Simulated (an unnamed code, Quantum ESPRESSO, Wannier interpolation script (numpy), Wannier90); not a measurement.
# Spin Hall response of RuN, part 2 of 3

Wanted: a Wannier model of RuN with spin–orbit coupling and its spin Hall conductivity.

Quantum ESPRESSO and Wannier90; PBE, plane waves, spinors with spin–orbit coupling; Wannier interpolation.

So far. Step 2 (Self-consistent run): The run, held to time reversal, converged; its Fermi energy lies at 16.30 eV on this program's zero.

## 7. Check of the interpolation

Level of this step: PBE plane-wave DFT on spinors with spin-orbit coupling, PseudoDojo norm-conserving fully relativistic potentials; Wannier interpolation (Wannier90).

Before any sum the model is held against the path.

Contents of w.win:

```
(the same file with)
geninterp = true
```

The run is started by

```console
$ OMP_NUM_THREADS=1 postw90.x w > geninterp.out
```

Log:

```text
[excerpt: banners, tables of k-points and intermediate centres left out]
                                    SYSTEM
                                    ------
                              Lattice Vectors (Ang)
                    a_1     0.000000   2.282137   2.282137
                    a_2     2.282137   0.000000   2.282137
                    a_3     2.282137   2.282137   0.000000
                   Unit Cell Volume:      23.77142  (Ang^3)
                        Reciprocal-Space Vectors (Ang^-1)
                    b_1    -1.376601   1.376601   1.376601
                    b_2     1.376601  -1.376601   1.376601
                    b_3     1.376601   1.376601  -1.376601
 *----------------------------------------------------------------------------*
 |   Site       Fractional Coordinate          Cartesian Coordinate (Ang)     |
 +----------------------------------------------------------------------------+
 | ru   1   0.00000   0.00000   0.00000   |    0.00000   0.00000   0.00000    |
 | n    1   0.75000   0.75000   0.75000   |    3.42321   3.42321   3.42321    |
 *----------------------------------------------------------------------------*
 *-------------------------------- POSTW90 -----------------------------------*
 |  Number of Wannier Functions               :                20             |
 |  Number of electrons per state             :                 1             |
 |  Scissor shift applied to conduction bands :             0.000             |
 |  Number of valence bands                   :       not defined             |
 |  Fermi energy (eV)                         :             0.000             |
 |  Output verbosity (1=low, 5=high)          :                 1             |
 |  Timing Level (1=low, 5=high)              :                 1             |
[... cut ...]
 |  Global interpolation k-points defined     :                 F             |
 *----------------------------------------------------------------------------*
 *----------------------------------------------------------------------------*
 *------------------------Generic Band Interpolation--------------------------*
 |  Compute Properties at given k-points      :                 T             |
 |  Calculate band gradients                  :                 F             |
 |  Write data into a single file             :                 T             |
 *----------------------------------------------------------------------------*
 *---------------------------------- K-MESH ----------------------------------*
 +----------------------------------------------------------------------------+
 |                    Distance to Nearest-Neighbour Shells                    |
 |                    ------------------------------------                    |
 |          Shell             Distance (Ang^-1)          Multiplicity         |
 |          -----             -----------------          ------------         |
 +----------------------------------------------------------------------------+
 | The b-vectors are chosen automatically                                     |
 | The following shells are used:                       1                     |
 +----------------------------------------------------------------------------+
 |                        Shell   # Nearest-Neighbours                        |
 |                        -----   --------------------                        |
 |                          1               8                                 |
 +----------------------------------------------------------------------------+
 | Completeness relation is fully satisfied [Eq. (B1), PRB 56, 12847 (1997)]  |
 +----------------------------------------------------------------------------+
 |                  b_k Vectors (Ang^-1) and Weights (Ang^2)                  |
 |                  ----------------------------------------                  |
 |            No.         b_k(x)      b_k(y)      b_k(z)        w_b           |
 |            ---        --------------------------------     --------        |
 +----------------------------------------------------------------------------+
 |                           b_k Directions (Ang^-1)                          |
 |                           -----------------------                          |
 |            No.           x           y           z                         |
 |            ---        --------------------------------                     |
 +----------------------------------------------------------------------------+
 Reading restart information from file w.chk :
 written on   at 21:06:10 ... done
 *---------------------------------------------------------------------------*
 |                      Generic Band Interpolation routines                  |
 *---------------------------------------------------------------------------*
 |                                All done.                                  |
 *---------------------------------------------------------------------------*
 *===========================================================================*
 *===========================================================================*
 All done: postw90 exiting
```

Wannier model against the run's bands. Electronic bands along the path, in eV, zero at the Fermi level; # counts the bands kept:

```tsv
point	#5	#6	#7	#8	#9	#10	#11	#12
Γ	-1.62	-1.62	-1.62	-1.62	1.30	1.30	4.58	4.58
X	-2.65	-2.65	-0.65	-0.65	0.22	0.22	0.69	0.69
U	-3.22	-3.10	-1.34	-1.20	-0.25	-0.19	1.31	1.59
K	-3.22	-3.10	-1.34	-1.20	-0.25	-0.19	1.31	1.59
Γ	-1.62	-1.62	-1.62	-1.62	1.30	1.30	4.58	4.58
L	-1.24	-1.24	-1.06	-1.06	-0.65	-0.65	2.53	2.53
```

The same for DFT:

```tsv
point	#5	#6	#7	#8	#9	#10	#11	#12
Γ	-1.62	-1.62	-1.62	-1.62	1.30	1.30	4.31	4.31
X	-2.68	-2.68	-0.65	-0.65	0.23	0.23	0.68	0.68
U	-3.20	-3.08	-1.34	-1.20	-0.25	-0.20	1.30	1.58
K	-3.20	-3.08	-1.34	-1.20	-0.25	-0.20	1.30	1.58
Γ	-1.62	-1.62	-1.62	-1.62	1.30	1.30	4.31	4.31
L	-1.24	-1.24	-1.06	-1.06	-0.68	-0.68	2.55	2.55
```

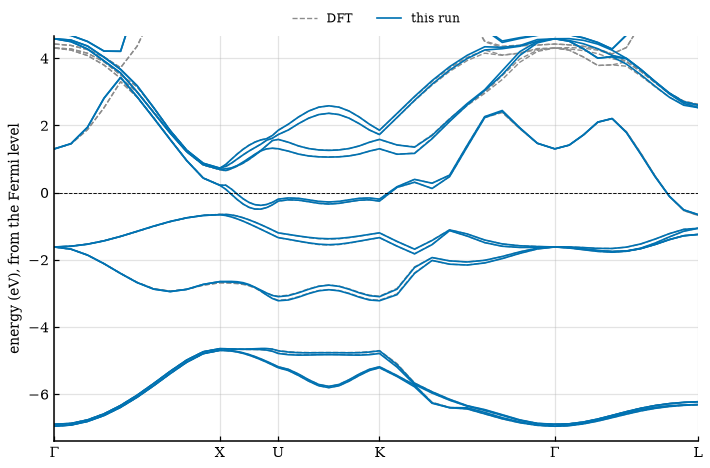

Electronic bands along the path; dashed: DFT.

This step gave:

- miss along the path near the Fermi energy, r.m.s.: 0.007 eV
- miss along the path near the Fermi energy, largest: 0.0329 eV

## 8. Sums over the zone

The spin Berry curvature peaks sharply where spin–orbit coupling splits states near the Fermi energy, so the sum is repeated on finer meshes, and a temperature smooths the occupation step.

A script takes Wannier90's subspace and gauge as they are, with no iterations of its own, and reads the exact spin matrices. Pairs of states closer than 0.02 eV are damped in the spin and orbital sums (the key broadening serves the optics alone). Meshes are rounded to multiples of the Wannier mesh, and the results are averaged over the point group, which imposes its zeros and equalities. 

Contents of berry.in:

```
seed = w
model = wannier90
reduce_mesh = true
fermi_energy = 16.29846
temperature = 100
threads = 2
electrons = 13
meshes = 35 35 35  80 80 80  120 120 120
outer_window = -0.6 36.89
frozen_window = -0.6 19.3
broadening = 0.2
plane = -0.5 -0.0 -0.5  1 0 0  0 0 1
plane_points = 61
node_window = 0.2
node_mesh = 14
```

The run is started by

```console
$ python berry.py berry.in
```

Log:

```text
Wannier interpolation of Berry-phase quantities

 bands 32, functions 20, k-points 125 (5 5 5), neighbours 8
 states in the outer window: 28 to 31; frozen: 12 to 18
 subspace: Omega_I = 16.5841 A^2 [...]; least singular value of the projections 2.47e-01; [...]; share on the trial orbitals 0.9887
 total spread 20.4719 A^2
   n      centre (A)                     spread (A^2)
   1    0.0000    0.0000    0.0000     2.2994
   2    0.0000    0.0000    0.0000     2.2994
   3    0.0000    0.0000    0.0000     0.8858
   4    0.0000    0.0000    0.0000     0.8858
   5    0.0000    0.0000    0.0000     0.9556
   6    0.0000    0.0000    0.0000     0.9556
[...]
sums are averaged over 48 operations of the point group (24 with time reversal)
 Fermi level of the model for 13 electrons at 100 K: 16.2845 eV (-14 meV from the typed one)
 model ready after 5 s

 anomalous Hall conductivity at the Fermi level (S/cm)
   mesh            T = 0: yz          zx          xy    |  T: yz          zx          xy       seconds   points summed
   35   35   35          0.0         0.0         0.0  |         0.0         0.0         0.0      18.7     42875
   80   80   80          0.0         0.0         0.0  |         0.0         0.0         0.0       9.3     18125
  120  120  120          0.0         0.0         0.0  |         0.0         0.0         0.0      22.4     51625
 mesh 35 35 35: spin Hall z:xy x:yz y:zx     -29.7     -29.7     -29.7; orbital    2015.0    2015.0    2015.0; Nernst   0.000   0.000   0.000
 mesh 80 80 80: spin Hall z:xy x:yz y:zx     -43.5     -43.5     -43.5; orbital    2016.7    2016.7    2016.7; Nernst   0.000   0.000   0.000
 mesh 120 120 120: spin Hall z:xy x:yz y:zx     -33.9     -33.9     -33.9; orbital    2015.8    2015.8    2015.8; Nernst   0.000   0.000   0.000
 largest part removed by the averaging on the shifted mesh 35 35 35 (noise of model and mesh): ahc 8, shc 55, ohc 6

 at the Fermi level, T = 100 K: states below 13.000, density of states 1.203 /eV a cell
[...]
plasma energies xx yy zz (eV):    5.727    5.727    5.727
[...]
spin Hall conductivity ((hbar/e) S/cm); rows current, columns field
   x         0.0        0.0        0.0
             0.0        0.0      -33.9
             0.0       33.9        0.0
   y         0.0        0.0       33.9
             0.0        0.0        0.0
           -33.9        0.0        0.0
   z         0.0      -33.9        0.0
            33.9        0.0        0.0
             0.0        0.0        0.0
 orbital (atom-centred) Hall conductivity ((hbar/e) S/cm); rows current, columns field
   x         0.0        0.0        0.0
             0.0        0.0     2015.8
             0.0    -2015.8        0.0
   y         0.0        0.0    -2015.8
             0.0        0.0        0.0
          2015.8        0.0        0.0
   z         0.0     2015.8        0.0
         -2015.8        0.0        0.0
             0.0        0.0        0.0
[...]
curvature map on 61 x 61 points: largest |Omega| x y z (A^2)        9.6        0.0        9.6

 touching points of neighbouring bands within 0.2 eV: 40 found (3 s; the search isn't exhaustive)
    k (fractional)              lower band  E-EF (eV)  Chern number
  -0.1280   0.2965  -0.1280       13      -0.052 line or unresolved
   0.2965  -0.1280  -0.1280       13      -0.052 line or unresolved
  -0.1279  -0.1279   0.2966       13      -0.052 line or unresolved
   0.1490   0.1490  -0.2841       13      -0.108 line or unresolved
  -0.2839   0.1493   0.1494       13      -0.109 line or unresolved
   0.1493  -0.2839   0.1494       13      -0.109 line or unresolved
   0.2757   0.4405   0.4405       13      -0.158 line or unresolved
   0.4405   0.2757   0.4405       13      -0.158 line or unresolved
   0.4404   0.4404   0.2758       13      -0.157 line or unresolved
  -0.1163   0.0000  -0.4201       13      -0.026 line or unresolved
   0.0000  -0.1163  -0.4201       13      -0.026 line or unresolved
  -0.1162  -0.4201   0.0000       13      -0.025 line or unresolved
  -0.4201  -0.1162   0.0000       13      -0.025 line or unresolved
  -0.4201   0.0000  -0.1162       13      -0.026 line or unresolved
   0.0000  -0.4201  -0.1162       13      -0.026 line or unresolved
   0.4394   0.0000   0.1626       13      -0.151 line or unresolved
   0.0000   0.4393   0.1624       13      -0.150 line or unresolved
   0.1576   0.4370   0.0000       13      -0.134 line or unresolved
   0.4370   0.1576   0.0000       13      -0.134 line or unresolved
   0.1573   0.0000   0.4369       13      -0.134 line or unresolved
   0.0000   0.1619   0.4391       13      -0.149 line or unresolved
  -0.3386   0.2878   0.3736       13       0.110 line or unresolved
   0.2878  -0.3386   0.3736       13       0.110 line or unresolved
   0.0548  -0.3442   0.0548       13       0.079 line or unresolved
  -0.3463   0.0516   0.0516       13       0.084 line or unresolved
   0.0803   0.0803  -0.3275       13       0.041 line or unresolved
   0.2453  -0.1741  -0.4195       13      -0.164 line or unresolved
  -0.1741   0.2453  -0.4195       13      -0.164 line or unresolved
   0.2454  -0.4194  -0.1741       13      -0.164 line or unresolved
  -0.4194   0.2454  -0.1741       13      -0.164 line or unresolved
  -0.1741  -0.4194   0.2454       13      -0.164 line or unresolved
  -0.4194  -0.1741   0.2454       13      -0.164 line or unresolved
   0.0861   0.3737  -0.2876       13       0.109 line or unresolved
   0.3737   0.0861  -0.2876       13       0.109 line or unresolved
   0.3738  -0.2876   0.0861       13       0.108 line or unresolved
  -0.2876   0.3738   0.0861       13       0.108 line or unresolved
  -0.2878   0.0858   0.3736       13       0.110 line or unresolved
   0.0858  -0.2878   0.3736       13       0.110 line or unresolved
  -0.2453   0.3352  -0.4195       13      -0.164 line or unresolved
   0.3352  -0.2453  -0.4195       13      -0.164 line or unresolved

 done after 61 s
```

Elapsed: 62 s, on 2 threads; peak memory 0.25 GiB; 1.9 min of CPU time.

The model follows the run's bands within 1.5 eV of the Fermi energy to 7 meV r.m.s. and 33 meV at worst, inside the 50 and 400 meV that were set as limits.

On the meshes from coarse to fine the spin Hall component z:xy at 100 K reads -30, -44 and -34 (hbar/e) S/cm. The last step changes it by about 28 %, so the sum is not converged.

T = 100 K, mesh [120, 120, 120]. Spin Hall conductivity, z:xy = x:yz = y:zx against shift of the Fermi energy, zero at the neutral filling:

```tsv
shift of the Fermi energy (eV)	spin Hall conductivity, z:xy = x:yz = y:zx ((hbar/e) S/cm)
-1.4	-883
-1.2	-588
-1.0	-80.8
-0.8	-78.1
-0.6	-35.3
-0.4	321
-0.2	197
0.0	-33.9
0.2	-198
0.4	-179
0.6	-186
0.8	56.4
1.0	348
1.2	560
1.4	699
```

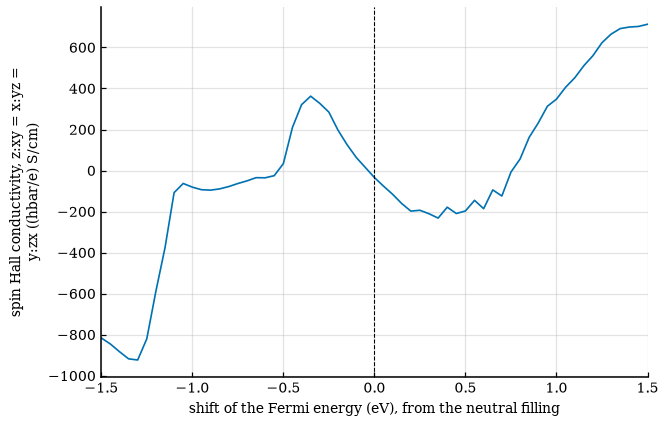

Spin Hall conductivity, z:xy = x:yz = y:zx, plotted against shift of the Fermi energy.

The orbital current is built from atom-centred L of all projected shells; its size, and at times its sign, hang on that choice and on the model.

T = 100 K, mesh [120, 120, 120]. Orbital Hall conductivity, z:xy = x:yz = y:zx against shift of the Fermi energy, zero at the neutral filling:

```tsv
shift of the Fermi energy (eV)	orbital Hall conductivity, z:xy = x:yz = y:zx ((hbar/e) S/cm)
-1.4	2416
-1.2	2360
-1.0	2813
-0.8	3008
-0.6	3111
-0.4	2801
-0.2	2261
0.0	2016
0.2	1882
0.4	1808
0.6	1777
0.8	1785
1.0	1636
1.2	1453
1.4	1332
```

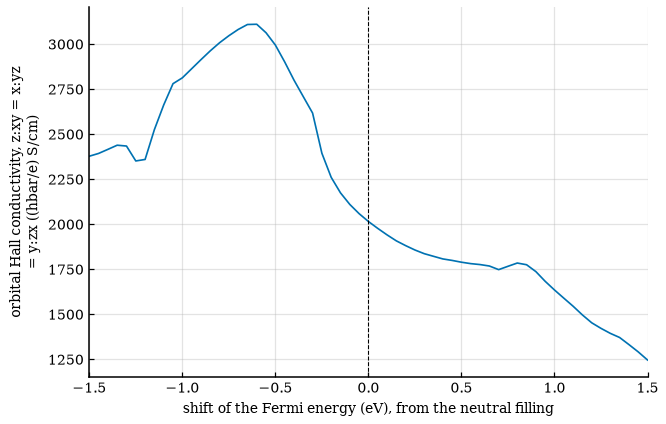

Orbital Hall conductivity, z:xy = x:yz = y:zx against shift of the Fermi energy.

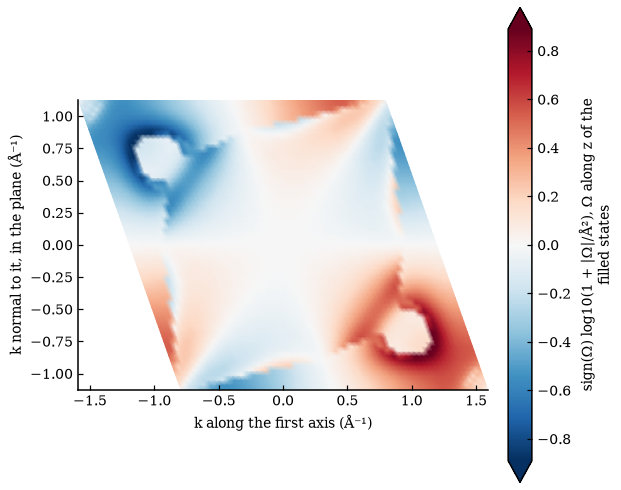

Sign(Ω) log10(1 + |Ω|/Å²), Ω along z of the filled states over k along [1.0, 0.0, 0.0] and k along [0.0, 0.0, 1.0].

Touching points found near the Fermi energy:

```tsv
k1	k2	k3	lower band of the model	E - EF (eV)	Chern number (0: line or unresolved)
-0.128	0.2965	-0.128	13	-0.052	0
0.2965	-0.128	-0.128	13	-0.052	0
-0.1279	-0.1279	0.2966	13	-0.052	0
0.149	0.149	-0.2841	13	-0.108	0
-0.2839	0.1493	0.1494	13	-0.109	0
0.1493	-0.2839	0.1494	13	-0.109	0
0.2757	0.4405	0.4405	13	-0.158	0
0.4405	0.2757	0.4405	13	-0.158	0
0.4404	0.4404	0.2758	13	-0.157	0
-0.1163	0	-0.4201	13	-0.026	0
0	-0.1163	-0.4201	13	-0.026	0
-0.1162	-0.4201	0	13	-0.025	0
-0.4201	-0.1162	0	13	-0.025	0
-0.4201	0	-0.1162	13	-0.026	0
0	-0.4201	-0.1162	13	-0.026	0
0.4394	0	0.1626	13	-0.151	0
0	0.4393	0.1624	13	-0.15	0
0.1576	0.437	0	13	-0.134	0
0.437	0.1576	0	13	-0.134	0
0.1573	0	0.4369	13	-0.134	0
0	0.1619	0.4391	13	-0.149	0
-0.3386	0.2878	0.3736	13	0.11	0
0.2878	-0.3386	0.3736	13	0.11	0
0.0548	-0.3442	0.0548	13	0.079	0
-0.3463	0.0516	0.0516	13	0.084	0
0.0803	0.0803	-0.3275	13	0.041	0
0.2453	-0.1741	-0.4195	13	-0.164	0
-0.1741	0.2453	-0.4195	13	-0.164	0
0.2454	-0.4194	-0.1741	13	-0.164	0
-0.4194	0.2454	-0.1741	13	-0.164	0
-0.1741	-0.4194	0.2454	13	-0.164	0
-0.4194	-0.1741	0.2454	13	-0.164	0
0.0861	0.3737	-0.2876	13	0.109	0
0.3737	0.0861	-0.2876	13	0.109	0
0.3738	-0.2876	0.0861	13	0.108	0
-0.2876	0.3738	0.0861	13	0.108	0
-0.2878	0.0858	0.3736	13	0.11	0
0.0858	-0.2878	0.3736	13	0.11	0
-0.2453	0.3352	-0.4195	13	-0.164	0
0.3352	-0.2453	-0.4195	13	-0.164	0
```

Lorentzian half width 0.2 eV; sound only where both levels lie in the frozen window. Table of interband conductivity, Re xx = Re yy = Re zz by photon energy:

```tsv
photon energy (eV)	interband conductivity, Re xx = Re yy = Re zz (S/cm)
0.000	1070
0.500	1414
1.000	5165
1.500	8616
2.000	6600
2.500	7617
3.000	7677
3.500	6687
4.000	5403
4.500	3739
5.000	3226
5.500	2987
6.000	3495
```

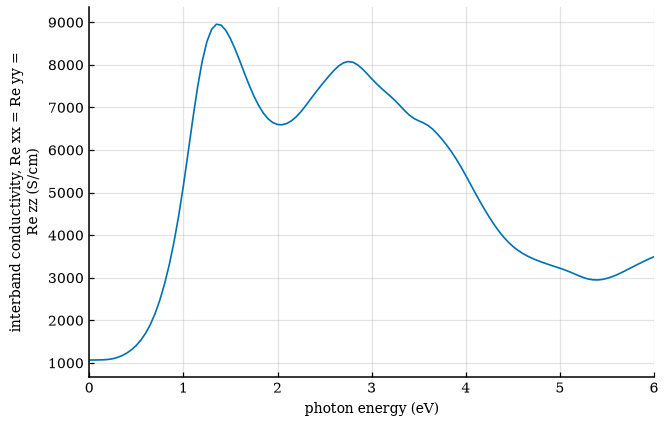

Interband conductivity, Re xx = Re yy = Re zz against photon energy.

[end of part 2 of 3]

[Logs and program files are shortened in this print: banners, set-up blocks, solver, clock and traceback lines can be left out without a mark of their own.]

[Logs are printed without paths, hosts, clocks, repeated set-up lines and the standing remarks that a program may print on its own settings, such as how far it seeks lower states.]

[Hosts, paths, dates, database ids (printed as entryN), source tags and the programs' standing remarks are cut or masked in the printed files.]

[Where a cell is said to come from a database of computed structures, the database is the Materials Project.]

[Lattice constants of own cells that a recipe calls measured were typed without a cited source.]

[This study's Quantum ESPRESSO runs used version 7.5.]
